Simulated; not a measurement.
## Bands by layer and vacuum level of the (001) face of hcp Be (8-atom slab)

Wanted: the bands by layer, the work function or ionisation potential, and valence spectra of the (001) face of hcp Be (8-atom slab).

Program: an electronic-structure code. Level of theory: DFT, PBEsol, plane-wave PAW, default files, scalar-relativistic. Results are calculated unless marked as measured.

### Step 1. Set-up

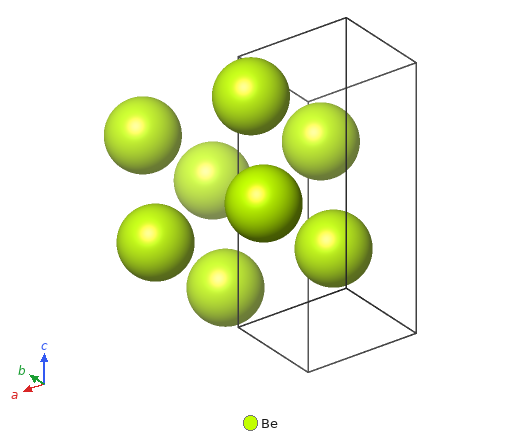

The starting structure, seen from a free direction (beryllium green). 2×2×1 cells are drawn.

### Step 2. The crystal that the slab is cut from

The crystal itself, as given and without relaxation, is the reference for what the surface changes.

Contents of input.yaml:

```yaml
crystal:
  lattice:
    - [2.2853, 0.0, 0.0]
    - [-1.14265, 1.9791278553, 0.0]
    - [0.0, 0.0, 3.5842]
  atoms:
    - { symbol: Be, position: [0.6666666667, 0.3333333333, 0.75] }
    - { symbol: Be, position: [0.3333333333, 0.6666666667, 0.25] }
kpoints:
  mp_grid: { grid: [12, 12, 6] }
scf:
  occupations: { method: fermi_dirac, width: 0.05 }
  n_extra_bands: 4
hamiltonian:
  xc: pbesol
  pseudopotentials: { kind: paw }
output:
  forces: true
  stress: true
```

On the command line:

```sh
dft run input.yaml --threads 4 --pin off --max-ram 10240MiB --backend cpu --events-out ev --progress --plain --runs-dir out
```

Numbers of over 12 decimals in the logs are rounded to 6 here.

Output:

```text
scf.n_extra_bands = 4 over 2 filled bands (N_el = 4.0): the run solves 6 bands
Engine: dft, aarch64-unknown-linux-gnu
Pseudopotentials: kind: paw
Pseudopotential: Be, paw, valence charge 2, recommended cutoff 420 eV (normal), Be.paw
Functional definition: PBEsol
  exchange = pbesol_x
  correlation = pbesol_c
Crystal: 2 atoms, lattice volume = 16.211 Å³
Basis set: ecut = 420 eV, 311 PW (Γ), exchange–correlation on 32×32×48 points (8 copies of the dense FFT grid, shifted against one another)
Bands: 6, of which v1, the nominal top of the filled ones, is band 2 counted from 1 (1 counted from 0)
Symmetry: 24 space group operations
Space group: P63/mmc (ITA 194), of the structure as read, at distance tolerance 2.5e-5 Å
k-points: 76 of 864
Non-local potential: Be, projectors of the file, l = 0: 2, l = 1: 2, l = 2: 1
PAW form: soft (Blöchl's): semilocal exchange-correlation on the pseudo side does not see the compensation charge
PAW frozen core: Be, regenerated for the run's functional, and the local potential with it (the file was generated under x = pbe(κ = 0.804, μ = 0.219515), c = pbe(β = 0.066725))
PAW one-centre angular grid: Be, 110 points (default); XC on 64 Gauss nodes
Initial density: superposition of atomic densities (neutral atoms: chi_scale 0, normalization atom), corrected by the library's trained network
Initial wavefunctions: pseudopotential atomic-orbital guess
Functional: x = pbesol(κ = 0.804, μ = 0.123457), c = pbesol(β = 0.046)
SCF iter   1: F=—  HF=-180.697481 eV  |F-HF|=—  |Δ(HF+E_count)|=         —  Δρ=1.62e-3  dr2=3.33e-4  ethr=1.77e-3  ⟨swp⟩=5.4  Hψ=4104  notcnv=0
preconditioner: auto → none  [insulator: Δε(μ)=0.126 eV  Ē_g=12.665 eV  σ=0.050 eV  W_gap=0.55  n_scr=2 (ndim 8)  ℏωp=18.4 eV  f_vac=0.000  D(μ)=0.19/eV (n_scr^D=0)  ε∞_Penn≈3.1]
SCF iter   2: F=—  HF=-180.697384 eV  |F-HF|=—  |Δ(HF+E_count)|=   9.63e-5  Δρ=7.52e-4  dr2=6.96e-5  ethr=8.32e-6  ⟨swp⟩=1.2  Hψ=1084  notcnv=0
SCF iter   3: F=—  HF=-180.697405 eV  |F-HF|=—  |Δ(HF+E_count)|=   2.04e-5  Δρ=1.88e-5  dr2=2.75e-8  ethr=1.74e-6  ⟨swp⟩=1.0  Hψ=456  notcnv=0
iter 4 did not close the SCF: its close was put off for the readings that it lacked (scf_convergence_deferred on its scf_iter line)
SCF iter   4: F=-180.697405 eV  HF=-180.697405 eV  |F-HF|=5.57e-10  |Δ(HF+E_count)|=   1.12e-7  Δρ=3.75e-6  dr2=1.52e-9  ethr=6.87e-10  ⟨swp⟩=2.0  Hψ=614  notcnv=0
iter 5 did not close the SCF: its close was put off for the readings that it lacked (scf_convergence_deferred on its scf_iter line)
SCF iter   5: F=-180.697405 eV  HF=-180.697405 eV  |F-HF|=3.98e-13  |Δ(HF+E_count)|=  5.07e-10  Δρ=2.64e-7  dr2=4.55e-12  ethr=3.80e-11  ⟨swp⟩=1.0  Hψ=457  notcnv=0
SCF iter   6: F=-180.697405 eV  HF=-180.697405 eV  |F-HF|=0.00e0  |Δ(HF+E_count)|=  1.90e-12  Δρ=1.47e-8  dr2=1.62e-14  ethr=1.00e-12  ⟨swp⟩=1.0  Hψ=1140  notcnv=0
SCF 1 converged in 6 iterations: F = -180.697405 eV  dr2 = 1.62e-14
  greatest PAW one-centre occupation: 0.354 electrons in one spin orbital (limit 2), on the Be atom at site 1 (counted from 0), in its partial waves of l = 0
SCF converged after 6 iterations
Free energy (F): -180.697405 eV
Harris-Foulkes:  -180.697405 eV  (|F-HF|=0.00e0)
Internal energy: -180.695955 eV  (E = F + TS)
E sigma→0 (E₀):  -180.696680 eV
Entropy (-TS):   -0.001450 eV (-0.725 meV/atom)
Fermi energy:    8.297360 eV
--- Per-component energies (eV) ---
  E_band       = 11.559165
  E_kinetic    = 41.478989
  E_local      = 5.420895  (includes V_loc(G=0)·N_el)
  E_nonlocal   = 8.711693
  E_hartree    = 0.079168
  E_xc         = -39.194499
  E_vxc        = -41.527992  (∫ρ·V_xc dr)
  E_paw        = -114.416062  (= ΣΔE_a)
  E_vpaw       = -2.682757  (= ΣTr[D̂ρ^β])
  E_aug_tail   = -0.000001  (compensation charges beyond the density's cutoff)
  E_ewald      = -82.795202
  E_core_change = 0.019063  (= ΣΔE_core)
  E_smearing   = -0.001450  (= −TS)
  E_closure    = -0.000000  (closes the sum)
  Σ components = -180.697405   (vs F -180.697405, Δ=0.00e0)
--- Forces (eV/Å), atoms counted from 1 ---
  atom   1  Be    -0.00000000     0.00000000     0.00000000
  atom   2  Be    -0.00000000     0.00000000     0.00000000
  max |Σ_I F_I| component: 1.11e-16 eV/Å
--- Stress (GPa, compression-positive) ---
       -4.348613       0.000000       0.000000
       -0.000000      -4.348613       0.000000
        0.000000       0.000000      -3.243454
  P = ⅓ Tr σ = -3.9802 GPa (-39.802 kbar)
```

Elapsed: 0.31 s, on 4 threads of Arm Neoverse V2, shared host; peak memory 0.23 GiB; 0.7 s of CPU time.

This step gave:

| Item | Value |
| --- | --- |
| free energy | -180.6974 eV |
| energy at zero smearing | -180.6967 eV |
| smearing term TS | 0.001450 eV |
| Fermi energy | 8.297 eV |
| symmetry operations | 24 |
| pressure | -3.980 GPa |

At this lattice the functional leaves a pressure of -4.0 GPa, which narrows the bands against the functional's own equilibrium.

The run ends at a pressure of -3.98 GPa.

### Step 3. Relaxing the atoms

System of this step: Be. The cell holds 8 atoms: 8 Be. Its edges and angles: a = 2.285 Å, b = 2.285 Å, c = 26.545 Å, α = 90.0°, β = 90.0°, γ = 120.0°. It derives from Be. How the cell was made: stoichiometric; both faces alike. Regions: L1, 1 atom (1 Be); L2, 1 atom (1 Be); L3, 1 atom (1 Be); mid, 2 atoms (2 Be); rest, 3 atoms (3 Be). Vacuum lies along c.

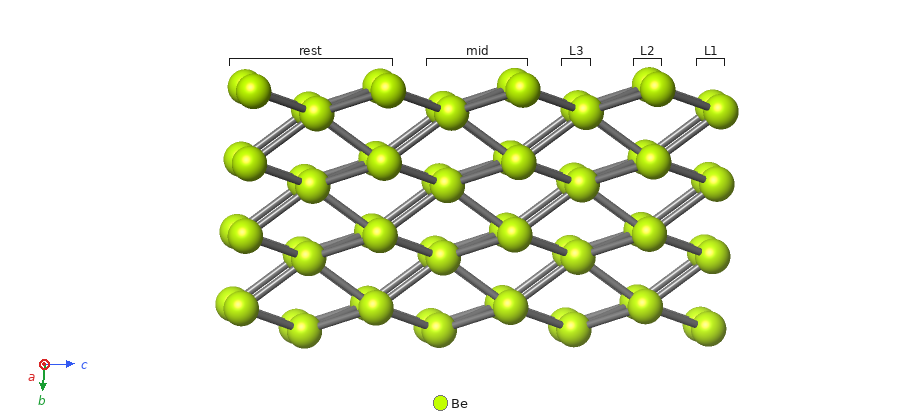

The cell of this step (beryllium green). 2×4×1 cells are drawn.

Levels and vacuum steps follow bond lengths, so the atoms are relaxed first. 2 atoms are held to stand for the bulk.

Contents of input.yaml:

```yaml
crystal:
  lattice:
    - [2.2853, 0.0, 0.0]
    - [-1.14265, 1.9791278553, 0.0]
    - [0.0, 0.0, 26.5447]
  atoms:
    - { symbol: Be, position: [0.333333333, 0.666666667, 0.736293874] }
    - { symbol: Be, position: [0.666666667, 0.333333333, 0.668781339] }
    - { symbol: Be, position: [0.333333333, 0.666666667, 0.601268803] }
    - { symbol: Be, position: [0.666666667, 0.333333333, 0.533756268] }
    - { symbol: Be, position: [0.333333333, 0.666666667, 0.466243732] }
    - { symbol: Be, position: [0.666666667, 0.333333333, 0.398731197] }
    - { symbol: Be, position: [0.333333333, 0.666666667, 0.331218661] }
    - { symbol: Be, position: [0.666666667, 0.333333333, 0.263706126] }
kpoints:
  mp_grid: { grid: [18, 18, 1] }
scf:
  occupations: { method: fermi_dirac, width: 0.05 }
  n_extra_bands: 8
hamiltonian:
  xc: pbesol
  pseudopotentials: { kind: paw }
output:
  forces: true
  write_potential: true
  volumetric_format: []
relax:
  f_tol: 0.03
  max_steps: 45
  constraints: [{ sites: [3, 4] }]
```

Output:

```text
[...]
Crystal: 8 atoms, lattice volume = 120.059 Å³
Basis set: ecut = 420 eV, 2333 PW (Γ), exchange–correlation on 32×32×360 points (8 copies of the dense FFT grid, shifted against one another)
Bands: 16, of which v1, the nominal top of the filled ones, is band 8 counted from 1 (7 counted from 0)
Symmetry: 12 space group operations
[...]
k-points: 37 of 324
[...]
SCF iter   1: F=—  HF=-721.676214 eV  |F-HF|=—  |Δ(HF+E_count)|=         —  Δρ=2.27e-3  dr2=2.65e-2  ethr=1.77e-3  ⟨swp⟩=11.2  Hψ=5978  notcnv=0  defer=19
[...]
SCF iter   6: F=-721.674382 eV  HF=-721.674382 eV  |F-HF|=2.59e-8  |Δ(HF+E_count)|=   6.77e-7  Δρ=5.42e-6  dr2=5.10e-8  ethr=3.31e-8  ⟨swp⟩=10.1  Hψ=4179  notcnv=0
SCF 1 converged in 6 iterations: F = -721.674382 eV  dr2 = 5.10e-8
[...]
relax step   1: F+E_penalty+E_count = -721.67438186 eV  Δ(F+E_penalty+E_count) = +0.000e0 eV  max|allowed force component| = 9.114e-2 eV/Å  Δτ_max = 0.0000 Å  (6 SCF iters, dr2 threshold 2.25e-5 eV, accepted)
[...]
iter 1 solved again at ethr=1.95e-5 eV; its pass at ethr=3.10e-3 eV (dr2=3.12e-3 eV) is discarded
[...]
SCF iter   5: F=-721.675653 eV  HF=-721.675653 eV  |F-HF|=7.79e-9  |Δ(HF+E_count)|=   5.84e-8  Δρ=2.44e-6  dr2=4.06e-8  ethr=6.25e-10  ⟨swp⟩=9.6  Hψ=3877  notcnv=0
SCF 2 converged in 5 iterations: F = -721.675653 eV  dr2 = 4.06e-8
relax step   2: F+E_penalty+E_count = -721.67565285 eV  Δ(F+E_penalty+E_count) = -1.271e-3 eV  max|allowed force component| = 4.187e-2 eV/Å  Δτ_max = 0.0067 Å  (5 SCF iters, accepted)
SCF iter   1: F=—  HF=-721.676522 eV  |F-HF|=—  |Δ(HF+E_count)|=         —  Δρ=6.04e-4  dr2=2.62e-3  ethr=1.95e-4  ⟨swp⟩=3.0  Hψ=1716  notcnv=0  defer=67
[...]
SCF iter   6: F=-721.676054 eV  HF=-721.676054 eV  |F-HF|=1.32e-8  |Δ(HF+E_count)|=   4.31e-8  Δρ=1.44e-6  dr2=2.26e-8  ethr=6.25e-10  ⟨swp⟩=10.2  Hψ=3388  notcnv=0
SCF 3 converged in 6 iterations: F = -721.676054 eV  dr2 = 2.26e-8
[...]
relax step   3: F+E_penalty+E_count = -721.67605355 eV  Δ(F+E_penalty+E_count) = -4.007e-4 eV  max|allowed force component| = 1.077e-3 eV/Å  Δτ_max = 0.0076 Å  (6 SCF iters, accepted)
NSCF: frozen V_eff on 37 k-points
the band table was solved once a step of the walk had ended and its energy, with any forces and stress, was formed, with the checks that follow a solve (5961 applications of the Hamiltonian). They found nothing against the state; the energy, forces and stress were not computed again (output.eigenvalues in the input reference)
WARN: The output density's exchange-correlation potential varies sharply where the density is thin. Do not read a vacuum level from v_tot or v_xc, or from such a field of the output density. On a cell that repeats whose density bears no net charge and no dipole along the vacuum's axis use v_es (v_loc + v_h of the components); under efield.dipole_correction with no amplitude use v_es + v_field, which holds any externa [...]
SCF converged after 6 iterations
Free energy (F): -721.676054 eV
[...]
Internal energy: -721.662402 eV  (E = F + TS)
E sigma→0 (E₀):  -721.669228 eV
Entropy (-TS):   -0.013651 eV (-1.706 meV/atom)
Fermi energy:    1.563061 eV
[...]
--- Forces (eV/Å), atoms counted from 1 ---
  atom   1  Be    -0.00000000    -0.00000000     0.00078095
  atom   2  Be    -0.00000000     0.00000000    -0.00107676
  atom   3  Be     0.00000000    -0.00000000    -0.00060501
  atom   4  Be    -0.00000000     0.00000000    -0.02461459
  atom   5  Be    -0.00000000    -0.00000000     0.02461459
  atom   6  Be     0.00000000     0.00000000     0.00060501
  atom   7  Be     0.00000000    -0.00000000     0.00107676
  atom   8  Be     0.00000000     0.00000000    -0.00078095
  max |Σ_I F_I| component: 1.11e-16 eV/Å
--- Band table (eV; the first three rows and the last of 37) ---
  k-point 0: bands = [... 4 lower, -6.0434, -4.7842, -3.4640, -1.0360, -0.8393, 3.9575, 5.5946, 6.5236, ... 4 higher]
  k-point 1: bands = [... 4 lower, -5.9528, -4.6910, -3.3636, -0.9387, -0.7342, 3.9987, 5.6636, 6.6235, ... 4 higher]
  k-point 2: bands = [... 4 lower, -5.6819, -4.4124, -3.0642, -0.6495, -0.4199, 4.1177, 5.8597, 6.9179, ... 4 higher]
  k-point 36: bands = [... 4 lower, 0.7952, 0.7952, 1.0734, 1.1190, 1.1190, 2.1229, 2.4323, 2.4323, ... 4 higher]
--- Relaxed structure (3 steps of the walk, 3 accepted, 0 SCFs on fresh bases) ---
  F+E_penalty+E_count = -721.67605355 eV   max|allowed force component| = 1.077e-3 eV/Å
  atoms:
    - { symbol: Be, position: [0.333333, 0.666667, 0.736726] }
    - { symbol: Be, position: [0.666667, 0.333333, 0.668406] }
    - { symbol: Be, position: [0.333333, 0.666667, 0.601097] }
    - { symbol: Be, position: [0.666667, 0.333333, 0.533756268] }
    - { symbol: Be, position: [0.333333, 0.666667, 0.466244] }
    - { symbol: Be, position: [0.666667, 0.333333, 0.398903] }
    - { symbol: Be, position: [0.333333, 0.666667, 0.331594] }
    - { symbol: Be, position: [0.666667, 0.333333, 0.263274] }
```

Run time: 3.6 s. Hardware: 4 threads; peak memory 0.39 GiB.

The steps of the relaxation:

```tsv
step	energy less that of the first step (eV)	largest force component (eV/Å)
1	0.0000	0.0911
2	-0.0013	0.0419
3	-0.0017	0.0011
```

The run keeps the 12 symmetry operations that it works with, so distortions that break them were not tested.

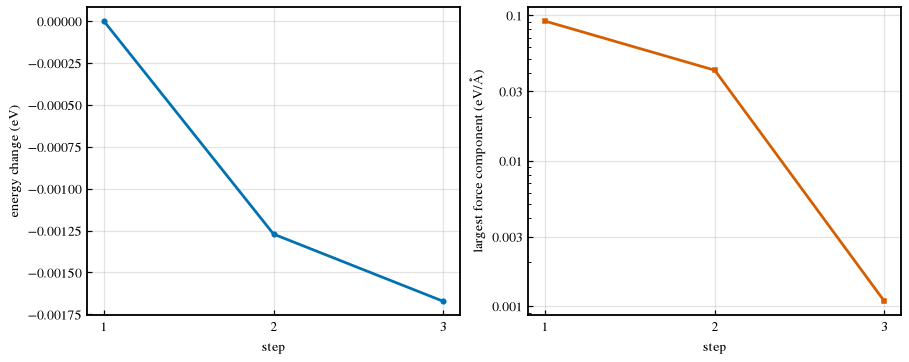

Energy and largest force along the relaxation.

The atoms that moved most (Å):

```tsv
atom	dx	dy	dz	length
Be1	0.000	0.000	0.011	0.011
Be8	0.000	0.000	-0.011	0.011
Be2	0.000	0.000	-0.010	0.010
Be7	0.000	0.000	0.010	0.010
```

This step gave:

```yaml
free_energy: -721.6761 eV
energy_at_zero_smearing: -721.6692 eV
smearing_term_ts: 0.01365 eV
fermi_energy: 1.563 eV
symmetry_operations: 12
work_function_upper_face: 5.426 eV
work_function_lower_face: 5.426 eV
```

The relaxation ends 0.2 meV an atom lower, with a largest force component of 0.0011 eV/Å on the free atoms.

(Part 1 of 2 ends here.)

[Logs are printed without paths, hosts, clocks, repeated set-up lines and the standing remarks that a program may print on its own settings, such as how far it seeks lower states.]

[Hosts, paths, dates, database ids (printed as entryN), source tags and the programs' standing remarks are cut or masked in the printed files.]

[Maps of the electrostatic potential energy from the program leave out the sawtooth potential of an applied field or a dipole correction, so their vacuum need not be flat; work functions include it.]
